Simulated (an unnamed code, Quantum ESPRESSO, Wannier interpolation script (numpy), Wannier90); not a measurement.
# NiPt: intrinsic Hall effects, part 3 of 3

Wanted: a Wannier model of NiPt with spin–orbit coupling, checked against the run, and its Hall response.

Quantum ESPRESSO and Wannier90; PBE, plane waves, spinors with spin–orbit coupling; Wannier interpolation.

So far. Step 2 (The state with spin–orbit coupling): The run ends ferromagnetic, in the typed pattern.

## Step 9: Interpolation on dense meshes

Level of this step: Wannier interpolation of PBE plane-wave DFT on spinors with spin-orbit coupling, PseudoDojo norm-conserving fully relativistic potentials; rigid bands, intrinsic parts; majority spin along the axis (Wannier interpolation script (numpy)).

The Berry curvature peaks sharply where spin–orbit coupling splits states near the Fermi energy, so the sum is repeated on finer meshes, and a temperature smooths the occupation step.

A script takes Wannier90's subspace and gauge as they are, with no iterations of its own, and reads the exact spin matrices. Pairs of states closer than 0.02 eV are damped in the spin and orbital sums (the key broadening serves the optics alone). Meshes are rounded to multiples of the Wannier mesh, and the results are averaged over the point group, which imposes its zeros and equalities. Vectors are given as (σ_yz, σ_zx, σ_xy). The axis is that of the majority spin, which the programs print as a positive magnetization (up less down electrons); the magnetic moment of electrons points against their spin, so papers that count along it give the other sign.

berry.in reads:

```
seed = w
model = wannier90
reduce_mesh = true
fermi_energy = 20.76402
temperature = 300
threads = 4
electrons = 20
moments = 0.000 -0.000 0.788  0.000 -0.000 0.212
meshes = 30 30 30  60 60 60  90 90 90
outer_window = 10.76 67.02
frozen_window = 10.76 23.76
broadening = 0.1
plane = -0.5 -0.5 -0.0  1 0 0  0 1 0
plane_points = 61
node_window = 0.2
node_mesh = 14
```

Launch:

```console
> python berry.py berry.in
```

The log of the run:

```text
Wannier interpolation of Berry-phase quantities

 bands 74, functions 36, k-points 216 (6 6 6), neighbours 8
 states in the outer window: 68 to 73; frozen: 20 to 24
 subspace: Omega_I = 23.2458 A^2 [...]; least singular value of the projections 1.27e-01; [...]; share on the trial orbitals 0.9823
 total spread 41.7591 A^2
   n      centre (A)                     spread (A^2)
   1    0.0000    0.0000    0.0000     1.5431
   2    0.0000    0.0000    0.0000     1.5559
   3    0.0000    0.0000    0.0000     1.5777
   4    0.0000    0.0000    0.0000     1.5952
   5    0.0000    0.0000    0.0000     1.5497
   6    0.0000    0.0000    0.0000     1.5687
[...]
sums are averaged over 12 operations of the point group (6 with time reversal)
 Fermi level of the model for 20 electrons at 300 K: 20.7704 eV (+6 meV from the typed one)
 model ready after 17 s

 anomalous Hall conductivity at the Fermi level (S/cm)
   mesh            T = 0: yz          zx          xy    |  T: yz          zx          xy       seconds   points summed
   30   30   30          0.0         0.0        17.0  |         0.0         0.0       155.5      20.2     27000
   60   60   60          0.0         0.0       279.3  |         0.0         0.0       274.6      18.5     25056
   90   90   90          0.0         0.0        88.1  |         0.0         0.0       228.0      54.5     74304
 mesh 30 30 30: spin Hall z:xy x:yz y:zx    1561.8    2236.6     761.1; orbital    1019.3     689.3    2288.2; Nernst   0.000   0.000  -3.333
 mesh 60 60 60: spin Hall z:xy x:yz y:zx    1555.1    2280.1     784.4; orbital    1046.7     699.2    2241.3; Nernst   0.000   0.000  -3.186
 mesh 90 90 90: spin Hall z:xy x:yz y:zx    1549.9    2247.4     752.5; orbital    1063.3     713.5    2222.6; Nernst   0.000   0.000  -3.698
 largest part removed by the averaging on the shifted mesh 30 30 30 (noise of model and mesh): ahc 10, shc 57, ohc 74

 at the Fermi level, T = 300 K: states below 20.000, density of states 3.186 /eV a cell
 anomalous Nernst conductivity yz zx xy (A/(m K)):     0.000     0.000    -3.698
 plasma energies xx yy zz (eV):    6.149    6.149    4.982
 spin moment of the model (muB):    0.000    0.000    0.977
 orbital moment about the atoms (muB):   0.0000   0.0000   0.1061
 spin Hall conductivity ((hbar/e) S/cm); rows current, columns field
   x      -283.1        0.0        0.0
             0.0      283.1     2247.4
             0.0     -752.5        0.0
   y         0.0      283.1    -2247.4
           283.1        0.0        0.0
           752.5        0.0        0.0
   z         0.0     1549.9        0.0
         -1549.9        0.0        0.0
             0.0        0.0        0.0
 orbital (atom-centred) Hall conductivity ((hbar/e) S/cm); rows current, columns field
   x      -870.2        0.0        0.0
             0.0      870.2      713.5
             0.0    -2222.6        0.0
   y         0.0      870.2     -713.5
           870.2        0.0        0.0
          2222.6        0.0        0.0
   z         0.0     1063.3        0.0
         -1063.3        0.0        0.0
             0.0        0.0        0.0
[...]
curvature map on 61 x 61 points: largest |Omega| x y z (A^2)      100.7      245.8      184.0

 touching points of neighbouring bands within 0.2 eV: 40 found (16 s; the search isn't exhaustive)
    k (fractional)              lower band  E-EF (eV)  Chern number
   0.0141   0.0125   0.0125       20      -0.171 line or unresolved
  -0.3721   0.1961   0.1961       18      -0.059 line or unresolved
   0.1961  -0.3721   0.1961       18      -0.059 line or unresolved
   0.1961   0.1961  -0.3721       18      -0.059 line or unresolved
  -0.1961   0.3721  -0.1961       18      -0.059 line or unresolved
   0.3721  -0.1961  -0.1961       18      -0.059 line or unresolved
  -0.1961  -0.1961   0.3721       18      -0.059 line or unresolved
   0.0260   0.0260   0.0260       21      -0.164       +1
   0.0290   0.0290  -0.3256       21      -0.027       +1
  -0.3256   0.0290   0.0290       21      -0.027       +1
   0.0290  -0.3256   0.0290       21      -0.027       +1
   0.3155  -0.0509   0.0976       21       0.087 line or unresolved
  -0.0509   0.3155   0.0976       21       0.087 line or unresolved
   0.0976   0.3155  -0.0509       21       0.087 line or unresolved
   0.3155   0.0976  -0.0509       21       0.087 line or unresolved
  -0.0509   0.0976   0.3155       21       0.087 line or unresolved
   0.0976  -0.0509   0.3155       21       0.087 line or unresolved
   0.3892   0.3892  -0.1658       17      -0.048 line or unresolved
  -0.1658   0.3892   0.3892       17      -0.048 line or unresolved
   0.3892  -0.1658   0.3892       17      -0.048 line or unresolved
  -0.3155   0.0509  -0.0976       21       0.087 line or unresolved
   0.0509  -0.3155  -0.0976       21       0.087 line or unresolved
   0.0509  -0.0976  -0.3155       21       0.087 line or unresolved
  -0.0976   0.0509  -0.3155       21       0.087 line or unresolved
  -0.3155  -0.0976   0.0509       21       0.087 line or unresolved
  -0.0976  -0.3155   0.0509       21       0.087 line or unresolved
   0.0065   0.0065  -0.4016       19      -0.018 line or unresolved
   0.0065  -0.4016   0.0065       19      -0.018 line or unresolved
  -0.4016   0.0065   0.0065       19      -0.018 line or unresolved
   0.1098  -0.4095  -0.3996       17       0.032       +1
  -0.4095   0.1098  -0.3996       17       0.032       +1
  -0.4095  -0.3996   0.1098       17       0.032       +1
  -0.0065  -0.0065   0.4016       19      -0.018 line or unresolved
   0.4016  -0.0065  -0.0065       19      -0.018 line or unresolved
  -0.0065   0.4016  -0.0065       19      -0.018 line or unresolved
  -0.3721  -0.4474  -0.0345       20       0.106       +1
  -0.0345  -0.3721  -0.4474       20       0.106       +1
  -0.4474  -0.0345  -0.3721       20       0.106       +1
   0.4474   0.3721   0.0345       20       0.106       -1
   0.0345   0.3721   0.4474       20       0.106       -1

 done after 136 s
```

It took 2.3 min on 4 threads of Arm Neoverse V1, shared host; peak memory 0.74 GiB; 7.4 min of CPU time.

The model follows the run's bands within 1.5 eV of the Fermi energy to 5.6 meV r.m.s. and 76 meV at worst, inside the 50 and 400 meV that were set as limits.

On the meshes from coarse to fine the Hall conductivity along the spin axis at 300 K reads 156, 275 and 228 S/cm. The last step changes it by about 20 %, so the sum is not converged.

On the meshes from coarse to fine the spin Hall component z:xy at 300 K reads 1562, 1555 and 1550 (hbar/e) S/cm. The last step changes it by under 1 %, so at the Fermi energy the sum has settled for this model.

T = 300 K, mesh [90, 90, 90]. Table of anomalous Hall conductivity, xy by shift of the Fermi energy, zero at the neutral filling:

```tsv
shift of the Fermi energy (eV)	anomalous Hall conductivity, xy (S/cm)
-1.4	-901
-1.2	-425
-1.0	-671
-0.8	-2368
-0.6	-1364
-0.4	-891
-0.2	-283
0.0	228
0.2	331
0.4	874
0.6	754
0.8	358
1.0	204
1.2	145
1.4	106
```

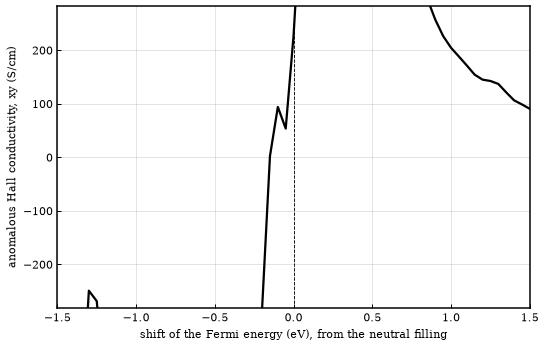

Anomalous Hall conductivity, xy against shift of the Fermi energy. Below 1 eV the curve runs off the scale.

T = 300 K, mesh [90, 90, 90]. The spin Hall conductivity, z:xy by shift of the Fermi energy, zero at the neutral filling:

```tsv
shift of the Fermi energy (eV)	spin Hall conductivity, z:xy ((hbar/e) S/cm)
-1.4	-853
-1.2	-124
-1.0	178
-0.8	684
-0.6	1172
-0.4	1226
-0.2	1450
0.0	1550
0.2	1860
0.4	1618
0.6	1248
0.8	798
1.0	574
1.2	457
1.4	403
```

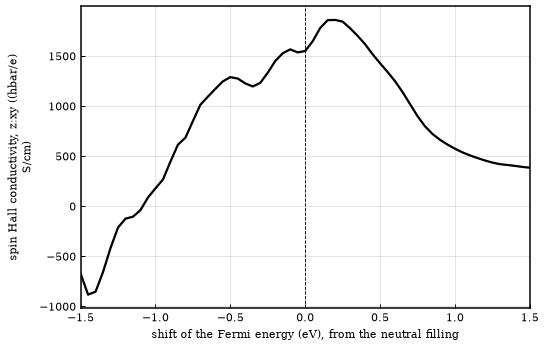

Spin Hall conductivity, z:xy, plotted against shift of the Fermi energy.

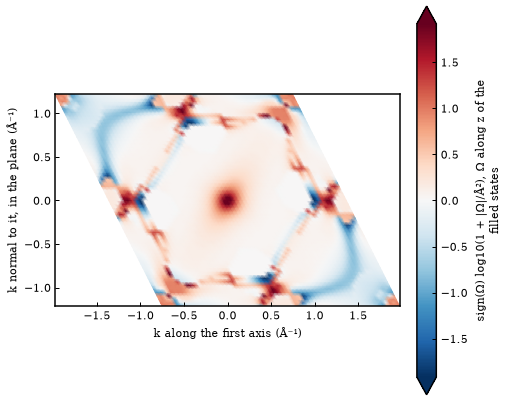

Sign(Ω) log10(1 + |Ω|/Å²), Ω along z of the filled states over k along [1.0, 0.0, 0.0] and k along [0.0, 1.0, 0.0].

Touching points found near the Fermi energy:

```tsv
k1	k2	k3	lower band of the model	E - EF (eV)	Chern number (0: line or unresolved)
0.0141	0.0125	0.0125	20	-0.171	0
-0.3721	0.1961	0.1961	18	-0.059	0
0.1961	-0.3721	0.1961	18	-0.059	0
0.1961	0.1961	-0.3721	18	-0.059	0
-0.1961	0.3721	-0.1961	18	-0.059	0
0.3721	-0.1961	-0.1961	18	-0.059	0
-0.1961	-0.1961	0.3721	18	-0.059	0
0.026	0.026	0.026	21	-0.164	1
0.029	0.029	-0.3256	21	-0.027	1
-0.3256	0.029	0.029	21	-0.027	1
0.029	-0.3256	0.029	21	-0.027	1
0.3155	-0.0509	0.0976	21	0.087	0
-0.0509	0.3155	0.0976	21	0.087	0
0.0976	0.3155	-0.0509	21	0.087	0
0.3155	0.0976	-0.0509	21	0.087	0
-0.0509	0.0976	0.3155	21	0.087	0
0.0976	-0.0509	0.3155	21	0.087	0
0.3892	0.3892	-0.1658	17	-0.048	0
-0.1658	0.3892	0.3892	17	-0.048	0
0.3892	-0.1658	0.3892	17	-0.048	0
-0.3155	0.0509	-0.0976	21	0.087	0
0.0509	-0.3155	-0.0976	21	0.087	0
0.0509	-0.0976	-0.3155	21	0.087	0
-0.0976	0.0509	-0.3155	21	0.087	0
-0.3155	-0.0976	0.0509	21	0.087	0
-0.0976	-0.3155	0.0509	21	0.087	0
0.0065	0.0065	-0.4016	19	-0.018	0
0.0065	-0.4016	0.0065	19	-0.018	0
-0.4016	0.0065	0.0065	19	-0.018	0
0.1098	-0.4095	-0.3996	17	0.032	1
-0.4095	0.1098	-0.3996	17	0.032	1
-0.4095	-0.3996	0.1098	17	0.032	1
-0.0065	-0.0065	0.4016	19	-0.018	0
0.4016	-0.0065	-0.0065	19	-0.018	0
-0.0065	0.4016	-0.0065	19	-0.018	0
-0.3721	-0.4474	-0.0345	20	0.106	1
-0.0345	-0.3721	-0.4474	20	0.106	1
-0.4474	-0.0345	-0.3721	20	0.106	1
0.4474	0.3721	0.0345	20	0.106	-1
0.0345	0.3721	0.4474	20	0.106	-1
```

Lorentzian half width 0.1 eV; sound only where both levels lie in the frozen window. Interband conductivity against photon energy:

```tsv
photon energy (eV)	Re xx = Re yy (S/cm)	Re zz (S/cm)	Re xy (S/cm)	Im xy (S/cm)
0.000	5873	6426	204	0
0.500	7661	8780	-739	-30
1.000	7228	7026	-353	-291
1.500	6657	6521	-63	-408
2.000	5432	6291	55	-353
2.500	4049	4505	123	-121
3.000	3841	3865	59	-67
3.500	3798	3483	78	-19
4.000	3642	3210	-26	-33
4.500	3243	3136	50	-66
5.000	3059	3209	8	-57
5.500	2921	3341	30	-43
6.000	3067	3323	35	-54
```

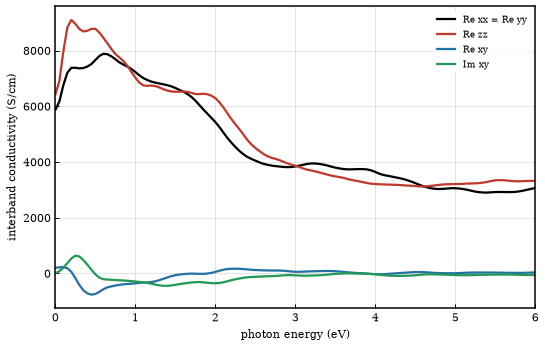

Interband conductivity against photon energy.

## Step 10: Spin Hall conductivity by postw90

postw90 gives one component by its own formula, as a check of size and sign.

w.win reads:

```
(the same file with)
berry = true
berry_task = shc
shc_method = qiao
berry_kmesh = 18 18 18
shc_alpha = 2
shc_beta = 3
shc_gamma = 1
kubo_adpt_smr = false
kubo_smr_fixed_en_width = 0.1
fermi_energy_min = 19.7640
fermi_energy_max = 21.7640
fermi_energy_step = 0.1
```

Launch:

```console
> OMP_NUM_THREADS=1 mpirun -n 4 postw90.x w > shc.out
```

The log of the run:

```text
[excerpt: banners, tables of k-points and intermediate centres left out]
                                    SYSTEM
                                    ------
                              Lattice Vectors (Ang)
                    a_1     1.353600   0.781501   4.229645
                    a_2    -1.353600   0.781501   4.229645
                    a_3     0.000000  -1.563002   4.229645
                   Unit Cell Volume:      26.84573  (Ang^3)
                        Reciprocal-Space Vectors (Ang^-1)
                    b_1     2.320917   1.339982   0.495170
                    b_2    -2.320917   1.339982   0.495170
                    b_3     0.000000  -2.679964   0.495170
 *----------------------------------------------------------------------------*
 |   Site       Fractional Coordinate          Cartesian Coordinate (Ang)     |
 +----------------------------------------------------------------------------+
 | ni   1   0.00000   0.00000   0.00000   |    0.00000   0.00000   0.00000    |
 | pt   1   0.50000   0.50000   0.50000   |    0.00000  -0.00000   6.34447    |
 *----------------------------------------------------------------------------*
 *-------------------------------- POSTW90 -----------------------------------*
 |  Number of Wannier Functions               :                36             |
 |  Number of electrons per state             :                 1             |
 |  Scissor shift applied to conduction bands :             0.000             |
 |  Number of valence bands                   :       not defined             |
 |  Fermi energy     :      21 steps from   19.764 to   21.764 eV             |
 |  Output verbosity (1=low, 5=high)          :                 1             |
 |  Timing Level (1=low, 5=high)              :                 1             |
[... cut ...]
 +----------------------------------------------------------------------------+
 | Completeness relation is fully satisfied [Eq. (B1), PRB 56, 12847 (1997)]  |
 +----------------------------------------------------------------------------+
 |                  b_k Vectors (Ang^-1) and Weights (Ang^2)                  |
 |                  ----------------------------------------                  |
 |            No.         b_k(x)      b_k(y)      b_k(z)        w_b           |
 |            ---        --------------------------------     --------        |
 +----------------------------------------------------------------------------+
 |                           b_k Directions (Ang^-1)                          |
 |                           -----------------------                          |
 |            No.           x           y           z                         |
 |            ---        --------------------------------                     |
 +----------------------------------------------------------------------------+
 Reading restart information from file w.chk :
 written on   at 05:28:28 ... done
 Reading overlaps from w.mmn in get_AA_R
 Reading spin matrices from w.spn in get_SS_R : Created
 Reading spin matrices from w.spn in get_SHC_R : Created
 Reading overlaps from w.mmn in get_SHC_R
 Properties calculated in module  b e r r y
   * Spin Hall Conductivity
     Qiao's SHC (Phys.Rev.B 98.214402)
     Fermi energy scan
 Calculation started
   k-points       wall      diff
 Interpolation grid: 18 18 18
 Using fixed smearing
       fixed smearing width    0.100 eV
 Output data files related to Spin Hall conductivity:
   * w-shc-fermiscan.dat
 All done: postw90 exiting
```

The component asked for, x:yz, has its spin off the axis of the moments.

T = 0 K, mesh [18, 18, 18]. The spin Hall conductivity, x:yz by shift of the Fermi energy, zero at the Fermi energy typed for the model:

```tsv
shift of the Fermi energy (eV)	spin Hall conductivity, x:yz ((hbar/e) S/cm)
-1.000	555
-0.900	827
-0.800	891
-0.700	1311
-0.600	1282
-0.500	1382
-0.400	1883
-0.300	1877
-0.200	1978
-0.100	2026
0.000	1797
0.100	2255
0.200	1984
0.300	1599
0.400	1419
0.500	1064
0.600	922
0.700	650
0.800	359
0.900	386
1.000	358
```

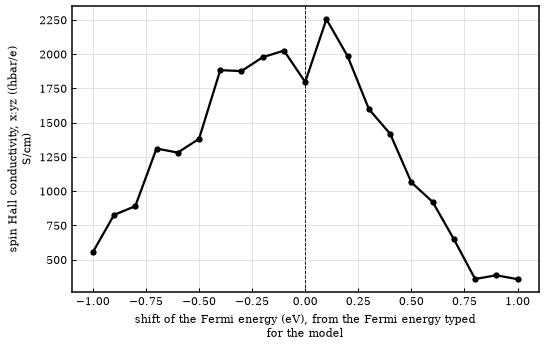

Spin Hall conductivity, x:yz against shift of the Fermi energy.

The scan is centred on the Fermi energy typed for the model. At zero temperature and on this coarse mesh it is a rough check: at zero shift it gives 1797, and the dense sum at 300 K gave 2247 for this component. The two also damp close pairs of states differently (0.1 and 0.02 eV), which matters where spin–orbit splittings are that small.

## Step 11: Summary of results

| Item | Value |
| --- | --- |
| state | ferromagnetic |
| anomalous Hall conductivity at 300 K (yz, zx, xy) | 0, 0, 228 S/cm |
| anomalous Nernst conductivity at 300 K | 0, 0, -3.7 A/(m K), in doubt |
| spin Hall conductivity z:xy (spin:current,field) at 300 K | 1550 (hbar/e) S/cm |
| Wannier functions | 36, miss along the path 5.6 meV r.m.s. near the Fermi energy |

**Reading.** At 300 K the intrinsic Hall conductivity along the spin axis is 228 S/cm (in doubt, see below). The spin Hall conductivity z:xy is 1550 (hbar/e) S/cm, of the size found in the strongest spin Hall conductors. Within ±1.0 eV this spin Hall component is largest in size, about 1860, with the Fermi energy shifted by 0.20 eV; away from zero shift the mesh wasn't checked. In doubt: the Hall value (not converged in the mesh) and the Nernst value (not converged in the mesh; not checked against a second model). A shift of the Fermi energy by ±0.1 eV moves the largest component between 53.7 and 512 S/cm, so doping, disorder or another functional can change it much. The curvature on the map reaches about 184 Å². The search found 12 touching points with a Chern number within 0.2 eV of the Fermi energy; their charges sum to +8, so the list is not whole. In the results only the spin Hall component with the spin along the moments is given; where spin–orbit splittings are small, it also hangs on the damping of close pairs (0.02 eV here). Only the intrinsic part is computed; wherever there are carriers, scattering adds side-jump and skew parts of either sign. The typed magnetic state was kept; it was not shown to be the lowest, and a real sample may order otherwise. The cell comes from a database of computed structures and need not be a phase that has been made.

[Logs and program files are shortened in this print: banners, set-up blocks, solver, clock and traceback lines can be left out without a mark of their own.]

[Logs are printed without paths, hosts, clocks, repeated set-up lines and the standing remarks that a program may print on its own settings, such as how far it seeks lower states.]

[Hosts, paths, dates, database ids (printed as entryN), source tags and the programs' standing remarks are cut or masked in the printed files.]

[Where a cell is said to come from a database of computed structures, the database is the Materials Project.]

[Lattice constants of own cells that a recipe calls measured were typed without a cited source.]

[This study's Quantum ESPRESSO runs used version 7.5.]
